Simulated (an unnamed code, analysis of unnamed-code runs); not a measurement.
# Migration in CsAuF4 (Immm): H transfer from F to F, charge +1, part 2 of 2

How high is the barrier when H changes place in CsAuF4 (Immm)? The case: H transfer from F to F, charge +1, in a cell of 48 host atoms with 1 H put in.

unnamed code; plane-wave PAW DFT, LDA; relaxation of all atoms of a defect supercell at fixed charge in a uniform background.

So far. Step 2 (Relaxation of the start point, charge +1): Among the atoms that came to bonding distance: F17–H49 1.10 Å (from 1.73).

## Step 3: Relaxation of the end point, charge +1

The end point is relaxed in the same cell and settings, so that the two energies compare. Atoms more than 3.2 Å from the middle of the hop start where the first relaxation left them, the nearer ones on or close to their ideal places, with small random displacements.

qp1.end/input.yaml reads:

```yaml
crystal:
  lattice:
    - [5.13939237, 6.44830511, 0.0]
    - [-5.13939237, 6.44830511, 0.0]
    - [0.0, 0.0, 12.31535296]
  atoms:
    - { symbol: Cs, position: [0.24568138, 0.24570143, 0.72264508] }
    - { symbol: Cs, position: [0.24719112, 0.75129922, 0.21144374] }
[... 2 atom lines left out ...]
    - { symbol: Cs, position: [0.25, 0.25, 0.28334231] }
[... 6 atom lines left out ...]
    - { symbol: Au, position: [0.5, 0.5, 0.5] }
[... 2 atom lines left out ...]
    - { symbol: Au, position: [0.49782018, 0.00294698, 0.4986207] }
[... 1 atom line left out ...]
    - { symbol: F, position: [0.35190817, 0.35190817, 0.5] }
[... 6 atom lines left out ...]
    - { symbol: F, position: [0.5, 0.5, 0.34432237] }
[... 11 atom lines left out ...]
    - { symbol: F, position: [0.64809183, 0.64809183, 0.5] }
[... 1 atom line left out ...]
    - { symbol: F, position: [0.10270749, 0.60270749, 0.38746941] }
    - { symbol: F, position: [0.60270749, 0.10270749, 0.38746941] }
[... 4 atom lines left out ...]
    - { symbol: F, position: [0.5, 0.5, 0.65567763] }
[... 1 atom line left out ...]
    - { symbol: F, position: [0.1219529, 0.58926489, 0.60652841] }
    - { symbol: F, position: [0.57918515, 0.13562956, 0.60466123] }
[... 1 atom line left out ...]
    - { symbol: H, position: [0.406224, 0.406224, 0.445255] }
total_charge: 1
basis:
  ecutwfc: 420
  xc_grid: 2
hamiltonian:
  xc: lda
kpoints:
  mp_grid: { grid: [1, 1, 1] }
scf:
  occupations: { method: fixed }
  max_iter: 150
output:
  forces: true
relax:
  f_tol: 0.02
  max_steps: 70
  random_displacement: { amplitude: 0.01, seed: 9504 }
```

Started as:

```sh
> dft run input.yaml --threads 4 --pin off --max-ram 7536MiB --backend cpu --events-out ev --progress --plain --runs-dir out
```

Numbers of over 12 decimals in the logs are rounded to 6 here.

The program printed:

```text
[...]
Crystal: 49 atoms, lattice volume = 816.271 Å³
Basis set: ecut = 420 eV, 15981 PW (Γ), exchange–correlation on 120×120×180 points (8 copies of the dense FFT grid, shifted against one another)
Bands: 273, of which v1, the nominal top of the filled ones, is band 224 counted from 1 (223 counted from 0)
Symmetry: 1 space group operations
k-points: 1
[...]
SCF iter   1: F=—  HF=-172372.724256 eV  |F-HF|=—  |Δ(HF+E_count)|=         —  Δρ=1.60e-2  dr2=1.88e0  ethr=1.77e-3  ⟨swp⟩=5.0  Hψ=911  notcnv=0  defer=45
[...]
SCF iter   9: F=-172372.177142 eV  HF=-172372.177146 eV  |F-HF|=3.27e-6  |Δ(HF+E_count)|=   3.13e-7  Δρ=2.27e-5  dr2=4.35e-6  ethr=2.23e-9  ⟨swp⟩=4.0  Hψ=841  notcnv=0
SCF 1 converged in 9 iterations: F = -172372.177142 eV  dr2 = 4.35e-6
[...]
--- Relaxed structure (9 steps of the walk, 9 accepted, 0 SCFs on fresh bases) ---
  F+E_penalty+E_count = -172375.31722611 eV   max|allowed force component| = 1.067e-2 eV/Å
  atoms:
    - { symbol: Cs, position: [0.245582, 0.244505, 0.723123] }
    - { symbol: Cs, position: [0.247274, 0.749702, 0.211991] }
    [... 2 atoms left out ...]
    - { symbol: Cs, position: [0.232671, 0.232898, 0.270218] }
    [... 6 atoms left out ...]
    - { symbol: Au, position: [0.519776, 0.517945, 0.514742] }
    [... 4 atoms left out ...]
    - { symbol: F, position: [0.362720, 0.368013, 0.492372] }
    [... 6 atoms left out ...]
    - { symbol: F, position: [0.482035, 0.482841, 0.358653] }
    [... 11 atoms left out ...]
    - { symbol: F, position: [0.668713, 0.659902, 0.507926] }
    [... 1 atom left out ...]
    - { symbol: F, position: [0.119764, 0.576874, 0.383673] }
    - { symbol: F, position: [0.572187, 0.122638, 0.383059] }
    [... 4 atoms left out ...]
    - { symbol: F, position: [0.530371, 0.527363, 0.667853] }
    [... 2 atoms left out ...]
    - { symbol: F, position: [0.581492, 0.130899, 0.605805] }
    [... 1 atom left out ...]
    - { symbol: H, position: [0.391490, 0.396467, 0.408255] }
[key lines of the parts left out:]
SCF converged after 7 iterations
Free energy (F): -172375.317226 eV
Fermi energy:    4.741241 eV
```

Run time: 32 s. Hardware: 4 threads of Intel Xeon Platinum 8488C (Sapphire Rapids), shared host; peak memory 0.99 GiB.

The steps of the relaxation:

| step | energy less that of the first step (eV) | largest force component (eV/Å) |
| --- | --- | --- |
| 1 | 0.0000 | 11.0871 |
| 2 | -1.7412 | 3.2993 |
| 3 | -2.5708 | 1.6790 |
| 4 | -3.0014 | 1.4211 |
| 5 | -3.0944 | 0.6362 |
| 6 | -3.1263 | 0.3621 |
| 7 | -3.1386 | 0.0846 |
| 8 | -3.1398 | 0.0258 |
| 9 | -3.1401 | 0.0107 |

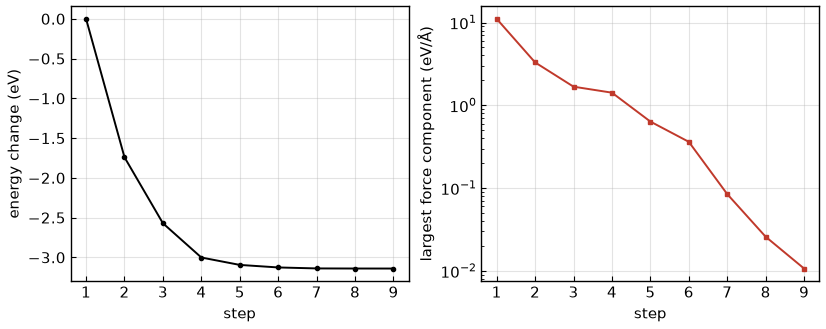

Energy and largest force along the relaxation.

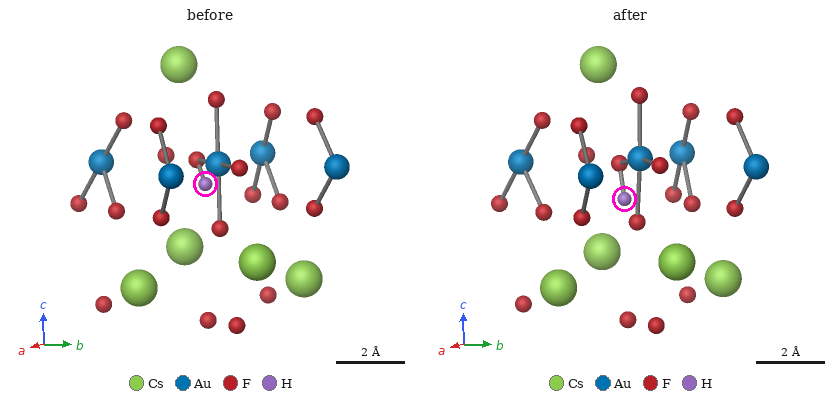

Before and after: the atoms that start within 5 Å of the centre. H49, which moves most, is ringed if it is among them.

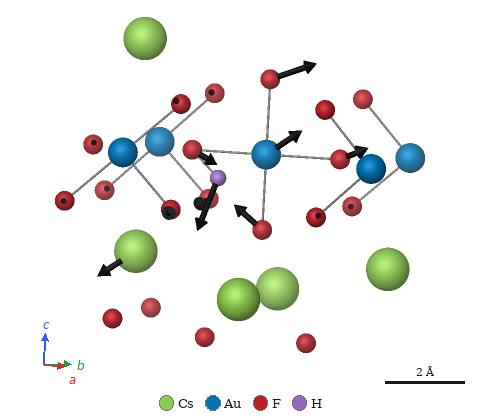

Displacements in the relaxation from the typed sites near the centre, exaggerated; the longest in the cell stands for 0.48 Å.

The atoms that moved most (Å, from the sites as typed, ahead of the random displacement):

| atom | dx | dy | dz | length |
| --- | --- | --- | --- | --- |
| H49 | -0.027 | -0.158 | -0.456 | 0.483 |
| F44 | 0.014 | 0.372 | 0.150 | 0.402 |
| Au12 | 0.008 | 0.243 | 0.182 | 0.304 |
| F24 | -0.005 | -0.226 | 0.177 | 0.287 |
| Cs5 | -0.002 | -0.222 | -0.162 | 0.275 |
| F39 | -0.260 | -0.068 | -0.054 | 0.275 |
| F36 | 0.044 | 0.209 | 0.098 | 0.235 |
| F38 | 0.219 | -0.057 | -0.047 | 0.231 |

Neighbours of H49 at the end:

| atom | distance (Å) |
| --- | --- |
| F17 | 1.100 |
| F24 | 1.294 |
| Au12 | 2.077 |
| F38 | 2.416 |
| F39 | 2.432 |
| Cs5 | 2.686 |
| F33 | 3.287 |
| Au14 | 3.319 |
| Au15 | 3.367 |

Among the atoms that came to bonding distance: F24–H49 1.29 Å (from 1.73).

Read from the output:

| Quantity | Value |
| --- | --- |
| free energy | -172375.3172 eV |
| r.m.s. move of the farther half of the atoms | 0.05689 Å |
| largest move from the ideal geometry of this structure, a common shift of the far atoms taken out | 0.4855 Å |

The relaxation gained 3.140 eV and ended with a largest force component of 0.011 eV/Å. The end lies within 1 meV of the start.

## Step 4: No path, charge +1

Analysis of the runs above: comparison of two relaxed ends, LDA.

It gives:

* outcome: both ends relax to one structure
* largest difference: 0.07194 Å
* energy difference: 4.58e-4 eV

## Step 5: What came out

```yaml
outcome: both ends relax to one structure
```

In words: Start and end relaxed into one structure, so no band was run. The largest move in the relaxations was 0.7 Å. This doesn't show that a second stable place is lacking: the end was set up from the relaxed start, and an atom can slide across on the way. Keep in mind: sampling at the zone centre alone can move energies of charged and open-shell states by tenths of an eV or more in cells of this size; periodic copies of the defect are only 8.2 Å apart; spin–orbit coupling, which can matter with heavy atoms, is left out.

[Logs are printed without paths, hosts, clocks, repeated set-up lines and the standing remarks that a program may print on its own settings, such as how far it seeks lower states.]

[Hosts, paths, dates, database ids (printed as entryN), source tags and the programs' standing remarks are cut or masked in the printed files.]
